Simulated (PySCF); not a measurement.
# UPBE/STO-6G run of CHS (thioformyl radical)

What is the vertical doublet–quartet gap of CHS (thioformyl radical) at UPBE/STO-6G? Input form: a Python script.

The calculation is run with PySCF 2.14.0.

## 1. The molecule

CHS: 3 atoms, total charge 0, spin state doublet. As SMILES, `[CH]=S`. The coordinates come from a GFN2-xTB relaxation.

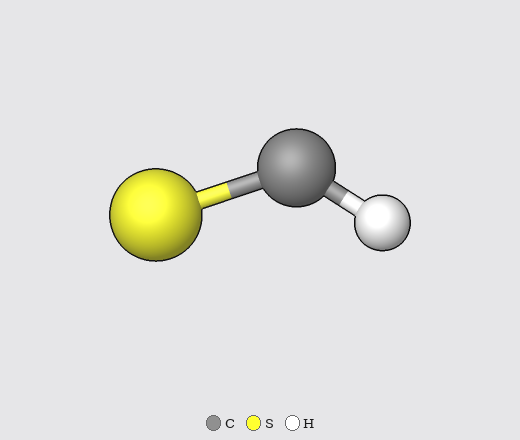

The structure, seen from a chosen angle (carbon grey, sulfur yellow, hydrogen white).

## 2. A single-point energy at UPBE/STO-6G

calc.py

```python
from pyscf import gto, dft

mol = gto.M(
    atom='''
C       -0.162530       0.369280      -0.045900
S        1.131220      -0.233320       0.594460
H       -0.968690      -0.135960      -0.548560
''',
    spin=1,
    verbose=3,
    max_memory=1860,
    basis='sto-6g',
)

mf = dft.UKS(mol, xc='pbe')
mf.grids.level = 5
mf.conv_tol = 1e-10
mf.kernel()
if not mf.converged:
    mf = mf.newton().run(mf.mo_coeff, mf.mo_occ)

etot = mf.e_tot
print('E(%s) = %.9f' % ('PBE', etot))
```

Command:

```
$ OMP_NUM_THREADS=1 python calc.py
```

Standard output:

```text
WARN: HOMO -0.115726841676734 >= LUMO -0.115726841676732

converged SCF energy = -435.061507561722  <S^2> = 0.75291984  2S+1 = 2.0029177
E(PBE) = -435.061507562
```

It took 2.7 s on 1 thread of Arm Neoverse V1, shared host; peak memory 0.18 GiB.

## 3. The quartet

job.py

```python
from pyscf import gto, dft

molecule = gto.M(
    atom='''
C   -0.162530   0.369280  -0.045900
S    1.131220  -0.233320   0.594460
H   -0.968690  -0.135960  -0.548560
''',
    verbose=4,
    max_memory=1860,
    spin=3,
    basis='sto-6g',
)

mf = dft.UKS(molecule, xc='pbe')
mf.grids.level = 5
mf.conv_tol = 1e-10
mf.kernel()
if not mf.converged:
    mf = mf.newton().run(mf.mo_coeff, mf.mo_occ)

energy = mf.e_tot
print('E(%s) = %.9f' % ('PBE', energy))
```

Command:

```
$ OMP_NUM_THREADS=1 python job.py
```

Standard output:

```text
PySCF version 2.14.0

[INPUT] num. atoms = 3
[INPUT] num. electrons = 23
[INPUT] charge = 0
[INPUT] spin (= nelec alpha-beta = 2S) = 3
[INPUT] symmetry False subgroup None
[INPUT] Mole.unit = angstrom
[INPUT] Symbol           X                Y                Z      unit          X                Y                Z       unit  Magmom
[INPUT]  1 C     -0.162530000000   0.369280000000  -0.045900000000 AA   -0.307137187026   0.697838063279  -0.086738429118 Bohr   0.0
[INPUT]  2 S      1.131220000000  -0.233320000000   0.594460000000 AA    2.137695986630  -0.440910899384   1.123366592009 Bohr   0.0
[INPUT]  3 H     -0.968690000000  -0.135960000000  -0.548560000000 AA   -1.830558799605  -0.256927163896  -1.036628162891 Bohr   0.0

nuclear repulsion = 38.964786289071
number of shells = 9
number of NR pGTOs = 90
number of NR cGTOs = 15
basis = sto-6g
ecp = {}

******** <class 'pyscf.dft.uks.UKS'> ********
method = UKS
initial guess = minao
damping factor = 0
level_shift factor = 0
DIIS = <class 'pyscf.scf.diis.CDIIS'>
diis_start_cycle = 1
diis_space = 8
diis_damp = 0
SCF conv_tol = 1e-10
SCF conv_tol_grad = None
SCF max_cycles = 50
direct_scf = True
direct_scf_tol = 1e-13
number electrons alpha = 13  beta = 10
XC library pyscf.dft.libxc version 7.0.0
    S. Lehtola, C. Steigemann, M. J.T. Oliveira, and M. A.L. Marques.,  SoftwareX 7, 1–5 (2018)
XC functionals = pbe
    J. P. Perdew, K. Burke, and M. Ernzerhof.,  Phys. Rev. Lett. 77, 3865 (1996)
    J. P. Perdew, K. Burke, and M. Ernzerhof.,  Phys. Rev. Lett. 78, 1396 (1997)
    J. P. Perdew, K. Burke, and M. Ernzerhof.,  Phys. Rev. Lett. 77, 3865 (1996)
    J. P. Perdew, K. Burke, and M. Ernzerhof.,  Phys. Rev. Lett. 78, 1396 (1997)
radial grids:
    Treutler-Ahlrichs [JCP 102, 346 (1995); DOI:10.1063/1.469408] (M4) radial grids

becke partition: Becke, JCP 88, 2547 (1988); DOI:10.1063/1.454033
pruning grids: <function nwchem_prune>
grids dens level: 5
symmetrized grids: False
atomic radii adjust function: <function treutler_atomic_radii_adjust>
small_rho_cutoff = 0
Set gradient conv threshold to 1e-05
tot grids = 109568
init E= -435.092149422681
[... the frontier-level lines of each cycle are left out ...]


cycle= 1 E= -434.891912814107  delta_E=  0.2  |g|= 0.145  |ddm|= 2.08


cycle= 2 E= -434.892598436253  delta_E= -0.000686  |g|= 0.158  |ddm|= 0.527


cycle= 3 E= -434.913094538228  delta_E= -0.0205  |g|= 0.0108  |ddm|= 0.295


cycle= 4 E= -434.913213182442  delta_E= -0.000119  |g|= 0.00346  |ddm|= 0.0329


cycle= 5 E= -434.913226093627  delta_E= -1.29e-05  |g|= 0.000689  |ddm|= 0.0094


cycle= 6 E= -434.913226708349  delta_E= -6.15e-07  |g|= 0.000122  |ddm|= 0.00202


cycle= 7 E= -434.913226723328  delta_E= -1.5e-08  |g|= 1.72e-05  |ddm|= 0.000298


cycle= 8 E= -434.913226723804  delta_E= -4.76e-10  |g|= 1.53e-06  |ddm|= 6.84e-05


cycle= 9 E= -434.913226723807  delta_E= -3.75e-12  |g|= 1.25e-07  |ddm|= 5.24e-06


Extra cycle  E= -434.913226723807  delta_E= 1.14e-13  |g|= 8.69e-08  |ddm|= 4.94e-07
converged SCF energy = -434.913226723807  <S^2> = 3.7520608  2S+1 = 4.0010303
E(PBE) = -434.913226724
```

Wall time 2.7 s (1 thread of Arm Neoverse V1, shared host); peak memory 0.18 GiB.

## 4. Outcome

Level: UPBE/STO-6G.

```
                                        quantity          value
                           doublet: total energy  -435.06151 Eh
                          doublet: dipole moment         0.82 D
     doublet: HOMO energy (highest over α and β)       -0.98 eV
      doublet: LUMO energy (lowest over α and β)        0.27 eV
                                   doublet: ⟨S²⟩          0.753
                           quartet: total energy  -434.91323 Eh
                          quartet: dipole moment         0.61 D
     quartet: HOMO energy (highest over α and β)        0.17 eV
                                   quartet: ⟨S²⟩          3.752
vertical energy of the quartet above the doublet       4.035 eV
```

**Reading.** At this shape the quartet lies 4.03 eV (93 kcal/mol) above the doublet. Mulliken charges (quartet) run from -0.31 on C1 to +0.25 on S2.
